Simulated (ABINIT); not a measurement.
# A GW chain in ABINIT: LiBr (Fm-3m), part 2 of 2

How does a plane-wave GW calculation on LiBr (Fm-3m) run from the first input to the gap?

ABINIT 10.8.3; PBE and many-body steps on it, plane waves. Known limits of the many-body steps: not at the basis limit; no spin-orbit coupling; coarse k mesh.

So far. Step 2 (Ground state): The gap is direct, at Γ. Step 3 (Bands along the symmetry lines): The gap is 4.933 eV, −0.005 eV from the run before at this level.

## Step 4: Empty states on the mesh, 4×4×4 mesh, 40 bands

Level of this step: DFT, PBE, plane waves, norm-conserving pseudopotentials (ABINIT).

The sums over transitions need many empty states on a uniform mesh; this step solves for them.

The input, run.abi:

```
acell 3*1.0 Angstrom
rprim 
  0.000000000000 2.750650000000 2.750650000000
  2.750650000000 0.000000000000 2.750650000000
  2.750650000000 2.750650000000 0.000000000000
ntypat 2
znucl 3 35
natom 2
typat 1 2
xred 
  0.000000000000 0.000000000000 0.000000000000
  0.500000000000 0.500000000000 0.500000000000
pp_dirpath "pseudos"
pseudos "Li.upf, Br.upf"
ecut 33
ngkpt 4 4 4
nshiftk 1
shiftk 0 0 0
kptopt 1
chksymbreak 0
iscf -2
irdden 1
istwfk *1
nband 40
nbdbuf 4
tolwfr 1e-09
nstep 60
prtvol 0
indata_prefix "in"
outdata_prefix "out"
tmpdata_prefix "tmp"
```

The run is started by

```console
> OMP_NUM_THREADS=1 mpirun -n 4 abinit run.abi > log
```

Numbers of over 12 decimals in the logs are rounded to 6 here.

The log of the run:

```text
.Version 10.8.3 of ABINIT. v10.8.2 released Aug 2026.

 Symmetries : space group Fm -3 m (#225); Bravais cF (face-center cubic)
[... echo of the input left out ...]
== DATASET  1 ==================================================================
-   mpi_nproc: 4, omp_nthreads: 1 (-1 if OMP is not activated)

--- !DatasetInfo
iteration_state: {dtset: 1, }
dimensions: {natom: 2, nkpt: 8, mband: 40, nsppol: 1, nspinor: 1, nspden: 1, mpw: 2637, }
cutoff_energies: {ecut:  33.0, pawecutdg:  -1.0, }
electrons: {nelect:   1.00000000E+01, charge:   0.00000000E+00, occopt:   1.00000000E+00, tsmear:   1.00000000E-02, }

 Real(R)+Recip(G) space primitive vectors, cartesian coordinates (Bohr,Bohr^-1):
 R(1)=  0.0000000  5.1979752  5.1979752  G(1)= -0.0961913  0.0961913  0.0961913
 R(2)=  5.1979752  0.0000000  5.1979752  G(2)=  0.0961913 -0.0961913  0.0961913
 R(3)=  5.1979752  5.1979752  0.0000000  G(3)=  0.0961913  0.0961913 -0.0961913
 Unit cell volume ucvol=  2.8088762E+02 bohr^3
 Angles (23,13,12)=  6.00000000E+01  6.00000000E+01  6.00000000E+01 degrees

 getcut: wavevector=  0.0000  0.0000  0.0000  ngfft=  40  40  40
         ecut(hartree)=     33.000   => boxcut(ratio)=   2.10421

--- Pseudopotential description ------------------------------------------------
- Li Generated using ONCVPSP code by D. R. Hamann
-  3.00000   3.00000  171031                  znucl, zion, pspdat
12 -101130 1 -1 1944                          pspcod,pspxc,lmax,lloc,mmax
     nproj     2     2     0
  pspatm : epsatm=    2.74360059
         --- l  ekb(1:nproj) -->
             0   -4.951544   -1.544797
             1   -2.250661   -0.474685
 pspatm: atomic psp has been read  and splines computed

- Br Generated using ONCVPSP code by D. R. Hamann
- 35.00000   7.00000  171031                  znucl, zion, pspdat
12 -101130 2 -1 1098                          pspcod,pspxc,lmax,lloc,mmax
     nproj     2     2     2
  pspatm : epsatm=   11.64859065
         --- l  ekb(1:nproj) -->
             0    8.455549    0.878460
[...]
pspatm: atomic psp has been read  and splines computed

--------------------------------------------------------------------------------

================================================================================
 prteigrs : about to open file out_EIG
 Non-SCF case, kpt    1 (  0.00000  0.00000  0.00000), residuals and eigenvalues=
  9.78E-10  9.76E-10  5.79E-11  7.21E-11  5.61E-10  5.31E-10  1.29E-10  3.85E-10
  4.49E-10  1.07E-10  7.39E-11  4.14E-10  1.48E-10  3.34E-10  2.35E-10  1.22E-10
  1.34E-10  1.57E-10  5.47E-10  8.83E-11  1.17E-10  1.11E-10  5.65E-10  6.44E-10
[...]
-1.6073E+00 -4.7083E-01  2.2829E-02  2.2829E-02  2.2829E-02  2.0430E-01
  4.0939E-01  4.0939E-01  4.0939E-01  4.7298E-01  4.7298E-01  4.7298E-01
  5.0909E-01  5.0909E-01  5.3549E-01  8.4102E-01  1.1043E+00  1.1043E+00
  1.1043E+00  1.1262E+00  1.1262E+00  1.1262E+00  1.2458E+00  1.2458E+00
  1.2503E+00  1.2503E+00  1.2503E+00  1.4337E+00  1.4337E+00  1.4337E+00
  1.4821E+00  1.5348E+00  1.5348E+00  1.7013E+00  1.7013E+00  1.7013E+00
  1.7312E+00  1.7312E+00  1.7312E+00  1.7398E+00
 prteigrs : prtvol=0 or 1, do not print more k-points.

--- !ResultsGS
iteration_state: {dtset: 1, }
comment   : Summary of ground state results
lattice_vectors:
- [  0.0000000,   5.1979752,   5.1979752, ]
- [  5.1979752,   0.0000000,   5.1979752, ]
- [  5.1979752,   5.1979752,   0.0000000, ]
lattice_lengths: [   7.35105,    7.35105,    7.35105, ]
lattice_angles: [ 60.000,  60.000,  60.000, ] # degrees, (23, 13, 12)
lattice_volume:   2.8088762E+02
convergence: {deltae:  0.000E+00, res2:  0.000E+00, residm:  9.832E-10, diffor:  0.000E+00, }
etotal    :  -2.30510544E+01
entropy   :   0.00000000E+00
fermie    :   2.28292420E-02
cartesian_stress_tensor: null
pressure_GPa: null
xred      :
- [  0.0000E+00,   0.0000E+00,   0.0000E+00, Li]
- [  5.0000E-01,   5.0000E-01,   5.0000E-01, Br]
cartesian_forces: null
force_length_stats: {min: null, max: null, mean: null, }

 Integrated electronic density in atomic spheres:
 ------------------------------------------------
 Atom  Sphere_radius  Integrated_density
[...]
================================================================================

 ----iterations are completed or convergence reached----

 Mean square residual over all n,k,spin=   39.431E-11; max=  98.322E-11
 reduced coordinates (array xred) for    2 atoms
       0.000000000000      0.000000000000      0.000000000000
       0.500000000000      0.500000000000      0.500000000000

 cartesian coordinates (angstrom) at end:
    1      0.000000     0.000000     0.000000
    2      2.750650     2.750650     2.750650
 length scales=  1.889726125908  1.889726125908  1.889726125908 bohr
              =  1.000000000000  1.000000000000  1.000000000000 angstroms
 prteigrs : about to open file out_EIG
 Eigenvalues (hartree) for nkpt=   8  k points:
 kpt#   1, nband= 40, wtk=  0.01563, kpt=  0.0000  0.0000  0.0000 (reduced coord)
[...]
1.25034    1.25034    1.25034    1.43374    1.43374    1.43374    1.48205    1.53480
   1.53480    1.70130    1.70130    1.70130    1.73116    1.73116    1.73116    1.73982
 prteigrs : prtvol=0 or 1, do not print more k-points.

== END DATASET(S) ==============================================================
================================================================================

 -outvars: echo values of variables after computation  --------
            nband          40
             nkpt           8
          spgroup         225
 [... the other variables as echoed above ...]

 Calculation completed.
```

Run time: 4.9 s. Hardware: 4 MPI ranks of Intel Xeon Platinum 8488C (Sapphire Rapids), shared host; peak memory 0.29 GiB; 19 s of CPU time.

Numbers from this step:

- gap: 4.938 eV
- k of the valence top: 0, 0, 0
- k of the conduction bottom: 0, 0, 0
- least direct gap: 4.938 eV
- k points computed: 8
- lowest point of the top converged band, above the valence top: 41.71 eV

On this mesh the gap is 4.938 eV.

## Step 5: Screening, 4×4×4 mesh, 36 bands, screening to 108.8 eV

The RPA dielectric matrix is built and inverted for each q.

This step: RPA screening on PBE, plane waves, norm-conserving pseudopotentials.

Edit run.abi of step 4 so:

```diff
@@ -20,10 +20,11 @@
 chksymbreak 0
-iscf -2
-irdden 1
 istwfk *1
-nband 40
-nbdbuf 4
-tolwfr 1e-09
-nstep 60
-prtvol 0
+occopt 1
+irdwfk 1
+optdriver 3
+nband 36
+ecuteps 4
+inclvkb 2
+awtr 1
+symchi 1
 indata_prefix "in"
```

The log of the run:

```text
.Version 10.8.3 of ABINIT. v10.8.2 released Aug 2026.

 Symmetries : space group Fm -3 m (#225); Bravais cF (face-center cubic)
[... echo of the input left out ...]
== DATASET  1 ==================================================================
-   mpi_nproc: 4, omp_nthreads: 1 (-1 if OMP is not activated)

--- !DatasetInfo
iteration_state: {dtset: 1, }
dimensions: {natom: 2, nkpt: 8, mband: 36, nsppol: 1, nspinor: 1, nspden: 1, mpw: 2637, }
cutoff_energies: {ecut:  33.0, pawecutdg:  -1.0, }
electrons: {nelect:   1.00000000E+01, charge:   0.00000000E+00, occopt:   1.00000000E+00, tsmear:   1.00000000E-02, }

 SCREENING: Calculation of the susceptibility and dielectric matrices

 Based on a program developped by R.W. Godby, V. Olevano, G. Onida, and L. Reining.
 Incorporated in ABINIT by V. Olevano, G.-M. Rignanese, and M. Torrent.
.Using double precision arithmetic ; gwpc =  8

[... cell and pseudopotentials left out ...]
--------------------------------------------------------------------------------

 ==== K-mesh for the wavefunctions ====
 Number of points in the irreducible wedge :     8
[... list of points left out ...]
 Together with 48 symmetry operations and time-reversal symmetry
 yields    64 points in the full Brillouin Zone.

 ==== Q-mesh for the screening function ====
 Number of points in the irreducible wedge :     8
[... list of points left out ...]
 Together with 48 symmetry operations and time-reversal symmetry
 yields    64 points in the full Brillouin Zone.

 setmesh: FFT mesh size selected  =    25x   25x   25
          total number of points  =        15625

 vcoul_init : cutoff-mode = AUXILIARY_FUNCTION
 q-points for optical limit:   1
     1)      0.000010    0.000020    0.000030

- screening: taking advantage of time-reversal symmetry
- Maximum band index for partially occupied states nbvw = 5
- Remaining bands to be divided among processors   nbcw = 31
- Number of bands treated by each node ~7

 Number of electrons calculated from density =   10.0000; Expected =   10.0000
 average of density, n =  0.035601
 r_s =    1.8857
 omega_plasma =   18.2008 [eV]

 calculating chi0 at frequencies [eV] :
  1    0.000000E+00    0.000000E+00
  2    0.000000E+00    1.820075E+01

--------------------------------------------------------------------------------
  q-point number  1        q = ( 0.000000, 0.000000, 0.000000) [r.l.u.]
--------------------------------------------------------------------------------
[... chi0 elements left out ...]
 For q-point:  0.000010 0.000020 0.000030
  dielectric constant =   3.3374
  dielectric constant without local fields =   3.9480

  Average fulfillment of the sum rule on Im[epsilon] for q-point    1 :     63.00  [%]
[... wings left out ...]
  q-point number  2        q = ( 0.250000, 0.000000, 0.000000) [r.l.u.]
--------------------------------------------------------------------------------
[... chi0 elements left out ...]
  Average fulfillment of the sum rule on Im[epsilon] for q-point    2 :     81.53  [%]

 [... 6 further q-points ...]
```

The job ended after 3.3 s (4 MPI ranks; peak memory 0.45 GiB).

This step gave:

```
ε∞ with local fields, on this mesh, along the program's q direction : 3.337
the same without local fields                                       : 3.948
plasma frequency                                                    : 18.20 eV
plane waves in the screening matrix                                 : 113
```

Local fields lower ε∞ by 15 %. On a Γ-centred mesh this coarse the value itself is usually too large, while a short band sum pulls it down.

## Step 6: Self-energy, 4×4×4 mesh, 36 bands, screening to 108.8 eV

The self-energy is evaluated for the states that the input lists, and the levels follow from it, in one-shot runs by the linearised quasiparticle equation.

This step: G0W0 on PBE, plane waves, norm-conserving pseudopotentials.

Edit run.abi of step 5 so:

```diff
@@ -23,8 +23,15 @@
 irdwfk 1
-optdriver 3
+optdriver 4
 nband 36
+gwcalctyp 0
+ecutsigx 33
+symsigma 1
+nkptgw 1
+kptgw 
+  0.0000000000 0.0000000000 0.0000000000
+bdgw 
+  3 9
 ecuteps 4
-inclvkb 2
-awtr 1
-symchi 1
+irdscr 1
+ppmodel 1
 indata_prefix "in"
```

The log of the run:

```text
.Version 10.8.3 of ABINIT. v10.8.2 released Aug 2026.

 Symmetries : space group Fm -3 m (#225); Bravais cF (face-center cubic)
[... echo of the input left out ...]
== DATASET  1 ==================================================================
-   mpi_nproc: 4, omp_nthreads: 1 (-1 if OMP is not activated)

--- !DatasetInfo
iteration_state: {dtset: 1, }
dimensions: {natom: 2, nkpt: 8, mband: 36, nsppol: 1, nspinor: 1, nspden: 1, mpw: 2637, }
cutoff_energies: {ecut:  33.0, pawecutdg:  -1.0, }
electrons: {nelect:   1.00000000E+01, charge:   0.00000000E+00, occopt:   1.00000000E+00, tsmear:   1.00000000E-02, }

 SIGMA: Calculation of the GW corrections

 Based on a program developped by R.W. Godby, V. Olevano, G. Onida, and L. Reining.
 Incorporated in ABINIT by V. Olevano, G.-M. Rignanese, and M. Torrent.
.Using double precision arithmetic ; gwpc =  8

[... cell and pseudopotentials left out ...]
--------------------------------------------------------------------------------

 ==== K-mesh for the wavefunctions ====
 Number of points in the irreducible wedge :     8
[... list of points left out ...]
 Together with 48 symmetry operations and time-reversal symmetry
 yields    64 points in the full Brillouin Zone.

 ==== Q-mesh for screening function ====
 Number of points in the irreducible wedge :     8
[... list of points left out ...]
 Together with 48 symmetry operations and time-reversal symmetry
 yields    64 points in the full Brillouin Zone.

 vcoul_init : cutoff-mode = AUXILIARY_FUNCTION
 q-points for optical limit:   1
     1)      0.000010    0.000020    0.000030
 setmesh: FFT mesh size selected  =    40x   40x   40
          total number of points  =        64000

 Number of electrons calculated from density =   10.0000; Expected =   10.0000
 average of density, n =  0.035601
 r_s =    1.8857
 omega_plasma =   18.2008 [eV]

 === KS Band Gaps ===
  >>>> For spin  1
   Minimum direct gap =   4.9381 [eV], located at k-point      :   0.0000  0.0000  0.0000
   Fundamental gap    =   4.9381 [eV], Top of valence bands at :   0.0000  0.0000  0.0000
                                       Bottom of conduction at :   0.0000  0.0000  0.0000
 SIGMA fundamental parameters:
 PLASMON POLE MODEL  1
 number of plane-waves for SigmaX                 2637
 number of plane-waves for SigmaC and W            113
 number of plane-waves for wavefunctions          2637
 number of bands                                    36
 number of independent spin polarizations            1
 number of spinorial components                      1
 number of k-points in IBZ                           8
 number of q-points in IBZ                           8
 number of symmetry operations                      48
 number of k-points in BZ                           64
 number of q-points in BZ                           64
 number of frequencies for dSigma/dE                 9
 frequency step for dSigma/dE [eV]                0.25
 number of omega for Sigma on real axis              0
 max omega for Sigma on real axis  [eV]           0.00
 zcut for avoiding poles [eV]                     0.10

 EPSILON^-1 parameters (SCR file):
 dimension of the eps^-1 matrix on file            113
 dimension of the eps^-1 matrix used               113
 number of plane-waves for wavefunctions          2637
 number of bands                                    36
 number of q-points in IBZ                           8
 number of frequencies                               2
 number of real frequencies                          1
 number of imag frequencies                          1

 matrix elements of self-energy operator (all in [eV])

 Perturbative Calculation

--- !SelfEnergy_ee
iteration_state: {dtset: 1, }
kpoint     : [   0.000,    0.000,    0.000, ]
spin       : 1
KS_gap     :    4.938
QP_gap     :    6.868
Delta_QP_KS:    1.930
data: !SigmaeeData |
     Band     E0 <VxcDFT>   SigX SigC(E0)      Z dSigC/dE  Sig(E)    E-E0       E
        3   0.621 -13.199 -16.749   2.272   0.811  -0.233 -14.235  -1.036  -0.415
        4   0.621 -13.199 -16.749   2.272   0.811  -0.233 -14.235  -1.036  -0.415
        5   0.621 -13.199 -16.749   2.272   0.811  -0.233 -14.235  -1.036  -0.415
        6   5.559  -8.498  -4.276  -3.162   0.842  -0.187  -7.605   0.893   6.453
        7  11.140  -8.410  -3.721  -3.349   0.833  -0.201  -7.294   1.116  12.256
        8  11.140  -8.410  -3.721  -3.349   0.833  -0.201  -7.294   1.116  12.256
        9  11.140  -8.410  -3.721  -3.349   0.833  -0.201  -7.294   1.116  12.256

== END DATASET(S) ==============================================================
================================================================================

 -outvars: echo values of variables after computation  --------
           etotal      0.0000000000E+00
            nband          36
             nkpt           8
          spgroup         225
 [... the other variables as echoed above ...]

 Calculation completed.
```

Wall time 2.3 s (4 MPI ranks); peak memory 0.15 GiB.

This step gave:

- G0W0 gap on the points computed: 6.868 eV
- starting gap on the mesh: 4.938 eV
- k of the valence top: 0, 0, 0
- k of the conduction bottom: 0, 0, 0
- Z at the valence top: 0.811
- Z at the conduction bottom: 0.842
- least direct G0W0 gap on the computed points: 6.868 eV

The gap on the mesh goes from 4.94 eV to 6.87 eV, a correction of +1.93 eV.

Limits: finite bands, cutoff and mesh; no spin-orbit coupling; coarse k mesh. v1 is the top filled band, c1 the lowest empty one. The levels before and after the correction (eV, zero at the valence-band top of each column):

```tsv
	conduction bottom	valence top
Kohn-Sham	4.94	0.00
G0W0	6.87	0.00
```

```tsv
	level	energy (eV)
Kohn-Sham	Γ v3-v1	0.000
Kohn-Sham	Γ c1	4.938
Kohn-Sham	Γ c2-c4	10.519
G0W0	Γ v3-v1	0.000
G0W0	Γ c1	6.868
G0W0	Γ c2-c4	12.671
```

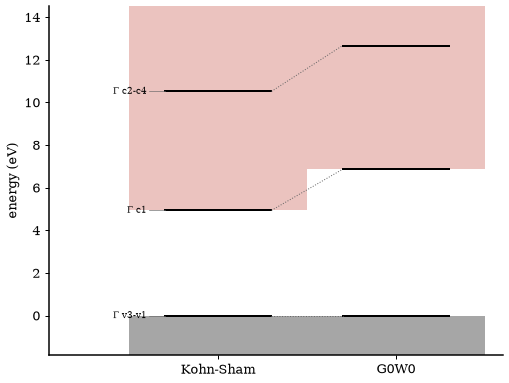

Levels before and after the correction. Shaded: valence and conduction bands.

## Step 7: Where the time went

Times are wall times on 4 MPI ranks of Intel Xeon Platinum 8488C (Sapphire Rapids), shared host, good to a factor of about two.

```tsv
step	time	share	memory (GiB)
ground state	4.3 s	21 %	0.32
bands along the symmetry lines	5.4 s	27 %	0.3
empty states on the mesh	4.9 s	24 %	0.29
screening	3.3 s	16 %	0.45
self-energy	2.3 s	12 %	0.15
```

## Step 8: Summary of results

```yaml
pbe_gap: 4.93 eV, indirect (only 5 meV under the direct gap)
g0w0_gap_on_the_mesh: 6.87 eV
gw_settings: 4×4×4 mesh, 36 bands, screening to 108.8 eV, Godby-Needs plasmon pole
known_limits: not at the basis limit; no spin-orbit coupling; coarse k mesh
```

**Reading.** G0W0 moves the gap on the mesh from 4.94 eV to 6.87 eV (+1.93 eV), with Z of 0.81 and 0.84 at the edges. Local fields lower the RPA ε∞ on this mesh from 3.95 to 3.34; a Γ-centred mesh this coarse tends to raise both, most where the direct gap is narrow, while a short band sum lowers them. Only 1 of the mesh's irreducible points was corrected, so a valley elsewhere could overtake. Bands and cutoff are finite, so the gap is not at the basis limit. The miss can reach some tenths of an eV and take either sign; the mesh is an error of its own. In the G0W0 run levels were corrected at 1 k point alone, so a gap called «on the mesh» is the least over those, and an edge elsewhere would be missed. The 4×4×4 mesh is coarse for this cell, which bears on the long-range parts of exchange and screening. The many-body steps are scalar-relativistic: spin-orbit coupling is not in them.

[Paths, hosts, dates, memory and timing lines, banners, echoed tables and standing remarks are left out of the program output.]

[Logs are printed without paths, hosts, clocks, repeated set-up lines and the standing remarks that a program may print on its own settings, such as how far it seeks lower states.]

[Runs of the session that timed out or met a known fault of the program may be left out.]

[Hosts, paths, dates, database ids (printed as entryN), source tags and the programs' standing remarks are cut or masked in the printed files.]

[G0W0 gaps are taken among the corrected bands and points alone; a level outside them can change the order at an edge.]

[Where the unnamed code stands beside ABINIT at settings called matched, ABINIT's density can come from a denser mesh and the files from another edition; pairs whose starting gaps differed by over 0.03 eV were left out, so agreement reads better than it is.]
